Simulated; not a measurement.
**Ba (Im-3m, 1 atom in the cell): phonon inputs changed**

Which inputs matter for the phonons of Ba (Im-3m, 1 atom in the cell), and which break the run?

Method: DFT PBE, scalar-relativistic, plane waves, norm-conserving pseudopotentials.

The database entry behind the starting cell differs from later determinations by our own check (0.1 to 0.3 % short, probably kX units), so it need not match the best structure at ambient conditions.

## Step 1: Starting point

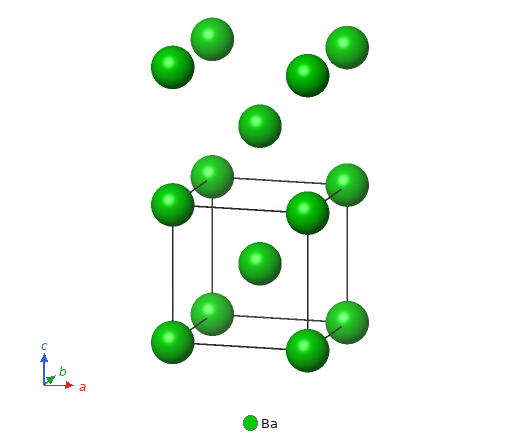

Start, viewed slightly off an axis; barium green. 1×1×2 cells are drawn. This picture shows the conventional cell, with its axes. Some periodic images of atoms are drawn too.

## Step 2: Phonons on a q mesh

The cell comes from relaxations at this level that are not shown. Stability and thermal properties need the whole zone. Linear response on a 4×4×4 q mesh gives force constants as far as a supercell of that size would.

Contents of input.yaml:

```yaml
crystal:
  lattice:
    - [-2.5092860207, 2.5092860207, 2.5092860207]
    - [2.5092860207, -2.5092860207, 2.5092860207]
    - [2.5092860207, 2.5092860207, -2.5092860207]
  atoms:
    - { symbol: Ba, position: [0.0, 0.0, 0.0] }
kpoints:
  mp_grid: { grid: [12, 12, 12] }
hamiltonian:
  xc: pbe
  pseudopotentials: { kind: nc }
scf:
  occupations: { method: methfessel_paxton, width: 0.2 }
output:
  eigenvalues: true
phonons:
  method: dfpt
  qmesh: [4, 4, 4]
  temperatures: { t_max: 1000, t_step: 50 }
  qpath:
    path:
      - [[0.0, 0.0, 0.0], [0.5, -0.5, 0.5], [0.0, 0.0, 0.5], [0.0, 0.0, 0.0], [0.25, 0.25, 0.25], [0.5, -0.5, 0.5]]
      - [[0.25, 0.25, 0.25], [0.0, 0.0, 0.5]]
    npoints: 10
```

Launch:

```sh
> dft run input.yaml --threads 4 --pin off --max-ram 10240MiB --backend cpu --events-out ev --progress --plain --runs-dir out
```

Numbers of over 12 decimals in the logs are rounded to 6 here.

Output:

```text
Engine: dft, aarch64-unknown-linux-gnu
Pseudopotentials: kind: nc
Pseudopotential: Ba, nc, valence charge 10, recommended cutoff 770 eV (normal), Ba.nc.paw
Functional definition: PBE
  parameter kappa = 0.804
  parameter beta = 0.066725
  exchange = pbe_x(kappa = kappa, mu = beta*pi^2/3)
  correlation = pbe_c(beta = beta)
Crystal: 1 atoms, lattice volume = 63.199 Å³
Basis set: ecut = 770 eV, 3055 PW (Γ), exchange–correlation on 80×80×80 points (8 copies of the dense FFT grid, shifted against one another)
Bands: 9, of which v1, the nominal top of the filled ones, is band 5 counted from 1 (4 counted from 0)
Symmetry: 48 space group operations
k-points: 72 of 1728
Non-local potential: Ba, projectors of the file, l = 0: 2, l = 1: 2, l = 2: 2, l = 3: 2
Initial density: superposition of atomic densities (chi_scale 0.1, normalization cell)
Initial wavefunctions: pseudopotential atomic-orbital guess
Functional: x = pbe(κ = 0.804, μ = 0.219515), c = pbe(β = 0.066725)
SCF iter   1: F=—  HF=-761.521081 eV  |F-HF|=—  |Δ(HF+E_count)|=         —  Δρ=5.10e-3  dr2=1.17e-2  ethr=3.10e-3  ⟨swp⟩=11.8  Hψ=8894  notcnv=0
preconditioner: auto → Kerker (q_TF=auto, 2.007 Å⁻¹)  [metal: Δε(μ)=0.017 eV  Ē_g=2.782 eV  σ=0.200 eV  W_gap=0.07  n_scr=12 (ndim 8)  ℏωp=6.6 eV  f_vac=0.000  D(μ)=1.27/eV (n_scr^D=12)]
SCF iter   2: F=—  HF=-761.523996 eV  |F-HF|=—  |Δ(HF+E_count)|=   2.92e-3  S|Δr|=    0.00e0  Δρ=3.16e-3  dr2=4.98e-3  ethr=1.17e-4  ⟨swp⟩=1.2  Hψ=1239  notcnv=0
SCF iter   3: F=—  HF=-761.526746 eV  |F-HF|=—  |Δ(HF+E_count)|=   2.75e-3  S|Δr|=    0.00e0  Δρ=5.83e-4  dr2=2.00e-4  ethr=4.98e-5  ⟨swp⟩=2.9  Hψ=1039  notcnv=0
SCF iter   4: F=—  HF=-761.526841 eV  |F-HF|=—  |Δ(HF+E_count)|=   9.54e-5  S|Δr|=    0.00e0  Δρ=3.48e-4  dr2=4.58e-5  ethr=2.00e-6  ⟨swp⟩=2.2  Hψ=1045  notcnv=0
SCF iter   5: F=—  HF=-761.526831 eV  |F-HF|=—  |Δ(HF+E_count)|=   9.93e-6  S|Δr|=    0.00e0  Δρ=6.64e-5  dr2=2.46e-6  ethr=4.58e-7  ⟨swp⟩=2.4  Hψ=1052  notcnv=0
SCF iter   6: F=—  HF=-761.526826 eV  |F-HF|=—  |Δ(HF+E_count)|=   4.87e-6  S|Δr|=    0.00e0  Δρ=6.85e-6  dr2=5.02e-8  ethr=2.46e-8  ⟨swp⟩=2.4  Hψ=1018  notcnv=0
SCF iter   7: F=—  HF=-761.526827 eV  |F-HF|=—  |Δ(HF+E_count)|=   1.06e-6  S|Δr|=    0.00e0  Δρ=2.08e-6  dr2=2.07e-9  ethr=5.02e-10  ⟨swp⟩=2.5  Hψ=1071  notcnv=0
SCF iter   8: F=—  HF=-761.526827 eV  |F-HF|=—  |Δ(HF+E_count)|=  9.85e-10  S|Δr|=    0.00e0  Δρ=4.06e-7  dr2=7.34e-11  ethr=2.07e-11  ⟨swp⟩=2.9  Hψ=1119  notcnv=0
SCF iter   9: F=-761.526827 eV  HF=-761.526827 eV  |F-HF|=3.41e-13  |Δ(HF+E_count)|=  5.58e-11  S|Δr|=    0.00e0  Δρ=4.46e-8  dr2=1.06e-12  ethr=1.00e-12  ⟨swp⟩=13.7  Hψ=5916  notcnv=0
SCF 1 converged in 9 iterations: F = -761.526827 eV  dr2 = 1.06e-12
NSCF: frozen V_eff on 72 k-points
NSCF: frozen V_eff on 163 k-points
DFPT response loops at q = (0, 0, 0) (fractional): preconditioner auto → Kerker (q_TF=auto, 2.007 Å⁻¹) (partly filled bands, converged f_vac=0.000); β = 1.00, the filter's whole step (`scf.mixing.beta` (0.50) is not read by the response loops under this deck's `scf.mixing.preconditioner`; to damp them name `kerker` or `kerker_dos`, under which they read `scf.mixing.beta`, and type it under 1.00, their step now; both keys bind the ground state too); Broyden in place of MSR1
NSCF: frozen V_eff on 1872 k-points
DFPT response loops at q = (0, 0, 0.25) (fractional): mixed as the last ones told, above
NSCF: frozen V_eff on 952 k-points
DFPT response loops at q = (0, 0, -0.5) (fractional): mixed as the last ones told, above
NSCF: frozen V_eff on 3456 k-points
DFPT response loops at q = (0, 0.25, 0.25) (fractional): mixed as the last ones told, above
NSCF: frozen V_eff on 524 k-points
DFPT response loops at q = (0.25, 0.25, 0.25) (fractional): mixed as the last ones told, above
NSCF: frozen V_eff on 1020 k-points
DFPT response loops at q = (0.25, 0.25, -0.25) (fractional): mixed as the last ones told, above
NSCF: frozen V_eff on 1872 k-points
DFPT response loops at q = (0.25, -0.5, -0.5) (fractional): mixed as the last ones told, above
NSCF: frozen V_eff on 326 k-points
DFPT response loops at q = (-0.5, -0.5, -0.5) (fractional): mixed as the last ones told, above
SCF converged after 9 iterations
Stability not checked: this state was not tested for a lower state beside it, because cold or Methfessel-Paxton smearing, or corrected tetrahedra, fill the levels in a way that the test cannot read (fill_not_monotonic; see scf.lower_state_search)
Free energy (F): -761.526827 eV
Harris-Foulkes:  -761.526827 eV  (|F-HF|=3.41e-13)
Internal energy: -761.528027 eV  (E = F + TS)
E sigma→0 (E₀):  -761.527127 eV
Entropy (-TS):   0.001200 eV (1.200 meV/atom)
Fermi energy:    5.847294 eV
--- Per-component energies (eV) ---
  E_band       = -84.749652
  E_kinetic    = 176.189332
  E_local      = -460.016700  (includes V_loc(G=0)·N_el)
  E_nonlocal   = 105.089046
  E_hartree    = 116.859915
  E_xc         = -177.552188
  E_vxc        = -139.731142  (∫ρ·V_xc dr)
  E_ewald      = -522.097432
  E_smearing   = 0.001200  (= −TS)
  E_closure    = -0.000000  (closes the sum)
  Σ components = -761.526827   (vs F -761.526827, Δ=0.00e0)
--- Band table (eV; the first three rows and the last of 72) ---
  k-point 0: bands = ["-23.0275", "-7.9699", "-7.9699", "-7.9699", "3.1174", "7.6959", "7.6959", "7.6959", "9.0934"]
  k-point 1: bands = ["-23.0247", "-8.0026", "-7.9799", "-7.9701", "3.2469", "7.5829", "7.6288", "7.8205", "8.8873"]
  k-point 2: bands = ["-23.0169", "-8.0903", "-8.0073", "-7.9706", "3.6099", "7.3178", "7.3580", "8.1874", "8.7225"]
  k-point 71: bands = ["-22.9532", "-8.2862", "-8.2862", "-8.2862", "5.3255", "5.3255", "9.8713", "9.8713", "9.8713"]
--- Phonons (Γ-DFPT): 1 representative perturbation + reference (Σ response iterations 2) ---
  ASR residual: 2.113e-5 → 0.000e0 eV/Å²; symmetrization residual: 1.016e-20 eV/Å²
  ASR residual per site (eV/Å²): 2.11e-5
  Γ frequencies (cm⁻¹): 0.00 0.00 0.00
--- Phonons (arbitrary-q DFPT): 8 irreducible q on the 4×4×4 mesh ---
  q = [0.0000, 0.0000, 0.0000] (star 1, of the zone-centre solve; hermiticity 1.87e-24, symmetrization 8.02e-16): 0.00 0.00 0.00
  q = [0.0000, 0.0000, 0.2500] (star 12, 2 solved perturbations in 1446 linear systems a pass and spin channel, the states on 936 of 1728 k-point pairs; hermiticity 7.74e-8, symmetrization 1.61e-8, the responses' own estimated error 2.8e-4 eV/Å²): 18.06 36.35 51.36
  q = [0.0000, 0.0000, -0.5000] (star 6, 2 solved perturbations in 756 linear systems a pass and spin channel, the states on 476 of 1728 k-point pairs; hermiticity 3.15e-8, symmetrization 1.45e-8, the responses' own estimated error 2.7e-4 eV/Å²): 24.37 52.27 74.91
  q = [0.0000, 0.2500, 0.2500] (star 24, 2 solved perturbations in 2664 linear systems a pass and spin channel, the states on 1728 of 1728 k-point pairs; hermiticity 1.05e-6, symmetrization 9.62e-15, the responses' own estimated error 2.8e-4 eV/Å²): 35.39 53.87 68.79
  q = [0.2500, 0.2500, 0.2500] (star 2, 1 solved perturbation on 262 of 1728 k-point pairs; hermiticity 1.07e-9, symmetrization 5.37e-10, the responses' own estimated error 2.5e-4 eV/Å²): 55.88 55.88 55.88
  q = [0.2500, 0.2500, -0.2500] (star 6, 2 solved perturbations in 804 linear systems a pass and spin channel, the states on 510 of 1728 k-point pairs; hermiticity 8.48e-8, symmetrization 4.37e-8, the responses' own estimated error 2.2e-4 eV/Å²): 46.41 51.17 51.17
  q = [0.2500, -0.5000, -0.5000] (star 12, 2 solved perturbations in 1446 linear systems a pass and spin channel, the states on 936 of 1728 k-point pairs; hermiticity 6.79e-9, symmetrization 5.26e-9, the responses' own estimated error 2.4e-4 eV/Å²): 47.62 63.09 74.54
  q = [-0.5000, -0.5000, -0.5000] (star 1, 1 solved perturbation on 163 of 1728 k-point pairs; hermiticity 6.13e-9, symmetrization 3.07e-9, the responses' own estimated error 2.5e-4 eV/Å²): 74.43 74.43 74.43
  sum rule: each row above includes the acoustic sum rule's correction from the zone centre's row sums; it moved no ω² by more than (0.20 cm⁻¹)²
  mesh force constants: q→R imaginary residual 0.00e0; ASR residual 2.113e-5 → 0.000e0 eV/Å²; symmetrization residual 6.661e-16 eV/Å²
  interpolated dispersion: 62 rows × 3 modes
  density of states and harmonic sums: on the 20×20×20 q-mesh, interpolated from the force constants of a 4×4×4 supercell (no non-analytic term)
  largest difference from the sums on the solved wave vectors: F 1.51e-2 eV, S 1.91e-5 and C_V 4.01e-6 eV/K
  zero-point energy: 0.009380 eV/cell   skipped modes (ω ≤ 0): 3   left out of the sums: 1.25e-4 of the cell's modes: C_V's classical limit lies that fraction below 3 k_B per atom; for a crystal, a wire or a layer, F and S can be off by more, and a phonons.interpolated_qmesh denser along its periods is the remedy for the sampling
```

It took 2.4 min on 4 threads of Arm Neoverse V1, shared host; peak memory 4.3 GiB.

The column dr2 measures how far the density is from self-consistency, as an energy; F and HF (Harris–Foulkes) agree once it is small.

This step gave:

```yaml
volume_per_atom: 63.20 Å³
gap_on_the_k_mesh: 0 eV
sum_rule_residual_before_enforcement: 2.11e-5 eV/Å²
lowest_frequency_on_the_path: 0 cm⁻¹
highest_frequency_on_the_path_or_at_a_solved_wavevector: 74.91 cm⁻¹
mean_frequency: 50.5 cm⁻¹
debye_temperature_second_moment: 98 K
logarithmic_mean_frequency: 47.3 cm⁻¹
lowest_mode_on_the_q_mesh_acoustic_modes_at_gamma_apart: 18.06 cm⁻¹
zero_point_energy_per_atom: 9.38 meV
heat_capacity_at_300_k: 24.81 J/(mol atoms K)
vibrational_entropy_at_300_k: 62.03 J/(mol atoms K)
```

Frequencies (cm⁻¹) solved at each irreducible wavevector; negative means imaginary. Frequencies by wavevector, by row:

```csv
q in reciprocal lattice units,star,mode 1,mode 2,mode 3
0 0 0,1,0,0,0
0 0 0.25,12,18.1,36.4,51.4
0 0 -0.5,6,24.4,52.3,74.9
0 0.25 0.25,24,35.4,53.9,68.8
0.25 0.25 0.25,2,55.9,55.9,55.9
0.25 0.25 -0.25,6,46.4,51.2,51.2
0.25 -0.5 -0.5,12,47.6,63.1,74.5
-0.5 -0.5 -0.5,1,74.4,74.4,74.4
```

Symmetry leaves 8 wavevectors to solve. The lowest mode among them, the acoustic zeros apart, lies at q = (0, 0, 0.25) and is real, 18.1 cm⁻¹.

## Step 3: Test: a supercell key

The change under test: a supercell key. Against the base run the input also has no q mesh and a cap on SCF iterations.

input.yaml, the sections that differ from step 2:

```yaml
scf:
  occupations: { method: methfessel_paxton, width: 0.2 }
  max_iter: 70
phonons:
  method: dfpt
  supercell: [2, 2, 2]
# crystal, kpoints, hamiltonian, output: as in step 2
```

Output:

```text
Error: invalid value for `phonons.supercell`: set with method: dfpt — a finite-displacement knob: the key is read under method: fd alone, which displaces atoms in that supercell; dfpt displaces nothing. How far the force constants reach is set under fd by supercell's repeats or qmesh's divisions, and under dfpt by the divisions of qmesh, the mesh of wave vectors that it solves, the costly one; without qmesh dfpt forms no density of states and no thermodynamic sums. Remove supercell
```

Wall time 0.02 s (4 threads); peak memory 0.031 GiB.

The input was rejected at the start.

The program's message: “Error: invalid value for `phonons.supercell`: set with method: dfpt — a finite-displacement knob: the key is read under method: fd alone, which displaces atoms in that supercell; dfpt displaces nothin …”

The fault put into the input: a supercell asked of linear response.

## Step 4: Test: cold smearing 0.2 eV

The change under test: cold smearing 0.2 eV. Smearing changes how the states near the Fermi level or the gap screen a displacement. Against the base run the input also has a 2×2×2 q mesh.

input.yaml, the sections that differ from step 3:

```yaml
scf:
  occupations: { method: cold, width: 0.2 }
phonons:
  method: dfpt
  qmesh: [2, 2, 2]
  temperatures: { t_max: 1000, t_step: 50 }
  qpath:
    path:
      - [[0.0, 0.0, 0.0], [0.5, -0.5, 0.5], [0.0, 0.0, 0.5], [0.0, 0.0, 0.0], [0.25, 0.25, 0.25], [0.5, -0.5, 0.5]]
      - [[0.25, 0.25, 0.25], [0.0, 0.0, 0.5]]
    npoints: 10
# crystal, kpoints, hamiltonian, output: as in step 3
```

Output:

```text
[...]
Crystal: 1 atoms, lattice volume = 63.199 Å³
Basis set: ecut = 770 eV, 3055 PW (Γ), exchange–correlation on 80×80×80 points (8 copies of the dense FFT grid, shifted against one another)
Bands: 9, of which v1, the nominal top of the filled ones, is band 5 counted from 1 (4 counted from 0)
[... 1 set-up line as in the run before ...]
k-points: 72 of 1728
[...]
SCF iter   1: F=—  HF=-761.518722 eV  |F-HF|=—  |Δ(HF+E_count)|=         —  Δρ=5.10e-3  dr2=1.17e-2  ethr=3.10e-3  ⟨swp⟩=11.8  Hψ=8894  notcnv=0
[...]
SCF iter   9: F=-761.524473 eV  HF=-761.524473 eV  |F-HF|=3.41e-13  |Δ(HF+E_count)|=  1.58e-10  S|Δr|=    0.00e0  Δρ=4.70e-8  dr2=1.25e-12  ethr=1.00e-12  ⟨swp⟩=13.8  Hψ=5976  notcnv=0
SCF 1 converged in 9 iterations: F = -761.524473 eV  dr2 = 1.25e-12
NSCF: frozen V_eff on 72 k-points
[...]
SCF converged after 9 iterations
[...]
Free energy (F): -761.524473 eV
[...]
Internal energy: -761.530876 eV  (E = F + TS)
E sigma→0 (E₀):  -761.526607 eV
Entropy (-TS):   0.006403 eV (6.403 meV/atom)
Fermi energy:    5.845893 eV
[...]
--- Band table (eV; the first three rows and the last of 72) ---
[...]
ASR residual: 2.464e-5 → 0.000e0 eV/Å²; symmetrization residual: 1.016e-20 eV/Å²
  ASR residual per site (eV/Å²): 2.46e-5
  Γ frequencies (cm⁻¹): 0.00 0.00 0.00
--- Phonons (arbitrary-q DFPT): 3 irreducible q on the 2×2×2 mesh ---
[...]
interpolated dispersion: 62 rows × 3 modes
[...]
```

Wall time 28 s (4 threads); peak memory 1.5 GiB; 1.8 min of CPU time.

Numbers from this step:

```yaml
sum_rule_residual_before_enforcement: 2.46e-5 eV/Å²
highest_frequency_on_the_path_or_at_a_solved_wavevector: 74.94 cm⁻¹
mean_frequency: 51.6 cm⁻¹
debye_temperature_second_moment: 100 K
logarithmic_mean_frequency: 48.4 cm⁻¹
lowest_mode_on_the_q_mesh_acoustic_modes_at_gamma_apart: 23.72 cm⁻¹
zero_point_energy_per_atom: 9.58 meV
heat_capacity_at_300_k: 24.8 J/(mol atoms K)
vibrational_entropy_at_300_k: 61.45 J/(mol atoms K)
```

Frequencies (cm⁻¹) solved at each irreducible wavevector; negative means imaginary. Frequencies by wavevector, by row:

```
q in reciprocal lattice units  star  mode 1  mode 2  mode 3
                        0 0 0     1       0       0       0
                     0 0 -0.5     6    23.7    52.4    74.9
               -0.5 -0.5 -0.5     1    74.5    74.5    74.5
```

With cold smearing 0.2 eV the modes at the wavevectors that both meshes hold move by up to 0.7 cm⁻¹.

## Step 5: Test: a typed displacement of 0.002 Å

The change under test: a typed displacement of 0.002 Å. A short step drowns in force noise and a long one picks up anharmonic terms. Against the base run the input also has finite displacements, to which this key belongs, in place of linear response, in a 2×2×2 supercell.

Changes to input.yaml since step 4:

```diff
@@ -13,3 +13,3 @@
 scf:
-  occupations: { method: cold, width: 0.2 }
+  occupations: { method: methfessel_paxton, width: 0.2 }
 output:
@@ -17,4 +17,4 @@
 phonons:
-  method: dfpt
-  qmesh: [2, 2, 2]
+  method: fd
+  supercell: [2, 2, 2]
   temperatures: { t_max: 1000, t_step: 50 }
@@ -25 +25,2 @@
     npoints: 10
+  amplitude: 0.002
```

Output:

```text
[...]
Crystal: 8 atoms, lattice volume = 505.592 Å³
Basis set: ecut = 770 eV, 24499 PW (Γ), exchange–correlation on 160×160×160 points (8 copies of the dense FFT grid, shifted against one another)
Bands: 62, of which v1, the nominal top of the filled ones, is band 40 counted from 1 (39 counted from 0)
Symmetry: 384 space group operations
k-points: 16 of 216
[...]
SCF iter   1: F=—  HF=-6092.214618 eV  |F-HF|=—  |Δ(HF+E_count)|=         —  Δρ=3.63e-8  dr2=3.76e-12  ethr=1.00e-12  ⟨swp⟩=3.5  Hψ=2624  notcnv=0
[...]
SCF iter   2: F=-6092.214618 eV  HF=-6092.214618 eV  |F-HF|=3.64e-12  |Δ(HF+E_count)|=  3.64e-12  S|Δr|=    0.00e0  Δρ=2.16e-8  dr2=1.48e-12  ethr=1.00e-12  ⟨swp⟩=3.1  Hψ=2085  notcnv=0
SCF 1 converged in 2 iterations: F = -6092.214618 eV  dr2 = 1.48e-12
Symmetry: 8 space group operations
k-points: 30 of 216 (time reversal used)
iter 1 solved again at ethr=8.36e-9 eV; its pass at ethr=3.10e-3 eV (dr2=6.69e-6 eV) is discarded
[...]
SCF iter   7: F=-6092.214615 eV  HF=-6092.214615 eV  |F-HF|=9.09e-13  |Δ(HF+E_count)|=  9.09e-13  S|Δr|=    0.00e0  Δρ=5.96e-9  dr2=2.81e-13  ethr=1.00e-12  ⟨swp⟩=8.8  Hψ=7732  notcnv=0
SCF 2 converged in 7 iterations: F = -6092.214615 eV  dr2 = 2.81e-13
SCF converged after 2 iterations
[...]
Free energy (F): -6092.214618 eV
[...]
Internal energy: -6092.224215 eV  (E = F + TS)
E sigma→0 (E₀):  -6092.217017 eV
Entropy (-TS):   0.009597 eV (1.200 meV/atom)
Fermi energy:    5.847294 eV
[...]
--- Band table (eV; the first three rows and the last of 16) ---
  k-point 0: bands = [... 36 lower, 4.9763, 4.9763, 4.9763, 5.3255, 5.3255, 6.5595, 6.5595, 6.5595, ... 18 higher]
  k-point 1: bands = [... 36 lower, 5.0599, 5.0599, 5.0942, 5.3982, 5.4100, 6.5717, 6.5717, 6.5717, ... 18 higher]
  k-point 2: bands = [... 36 lower, 5.2716, 5.2716, 5.3905, 5.5678, 5.6541, 6.4794, 6.5018, 6.5018, ... 18 higher]
  k-point 15: bands = [... 36 lower, 4.9600, 4.9600, 6.3823, 6.3823, 6.3823, 6.3823, 6.3823, 6.3823, ... 18 higher]
--- Phonons: 1 displaced member + reference (amplitude 0.002 Å, Σ member SCF iterations 7) ---
  symmetry images taken by strict's conditions (phonons.symmetry_images: auto; settled by no image being taken that strict refuses)
  ASR residual: 6.873e-7 → 0.000e0 eV/Å²; symmetrization residual: 4.441e-16 eV/Å²
  largest component of a force at the reference: 1.2e-29 eV/Å
  ASR residual per site (eV/Å²): 6.87e-7
  Γ frequencies (cm⁻¹): 0.00 0.00 0.00
[...]
```

Wall time 61 s (4 threads); peak memory 2.9 GiB; 4 min of CPU time.

This step gave:

```
atoms in the supercell                                  : 8
sum-rule residual before enforcement                    : 6.87e-7 eV/Å²
highest frequency on the path or at a solved wavevector : 74.9 cm⁻¹
Debye temperature (second moment)                       : 101 K
logarithmic mean frequency                              : 48.5 cm⁻¹
zero-point energy per atom                              : 9.6 meV
vibrational entropy at 300 K                            : 61.39 J/(mol atoms K)
```

With no gap, or one that is small against the smearing, the frequencies hang on the k mesh and the smearing, most of all near Kohn anomalies.

## Step 6: Outcome

```yaml
highest_frequency_base_4x4x4: 74.9 cm⁻¹
highest_frequency_cold_smearing_0p2_ev_2x2x2: 74.9 cm⁻¹
highest_frequency_a_typed_displacement_of_0p002_a_2x2x2: 74.9 cm⁻¹
```

What this shows: With a supercell key the run was refused at the start: a supercell asked of linear response. With cold smearing 0.2 eV the modes at the wavevectors that both meshes hold move by up to 0.7 cm⁻¹. With no gap, or one that is small against the smearing, the frequencies hang on the k mesh and the smearing, most of all near Kohn anomalies. Spin-orbit coupling is left out, which can matter for the heavy elements here. These are harmonic frequencies at zero temperature: anharmonic shifts, linewidths and thermal expansion are left out.

[Logs are printed without paths, hosts, clocks, repeated set-up lines and the standing remarks that a program may print on its own settings, such as how far it seeks lower states.]

[Hosts, paths, dates, database ids (printed as entryN), source tags and the programs' standing remarks are cut or masked in the printed files.]
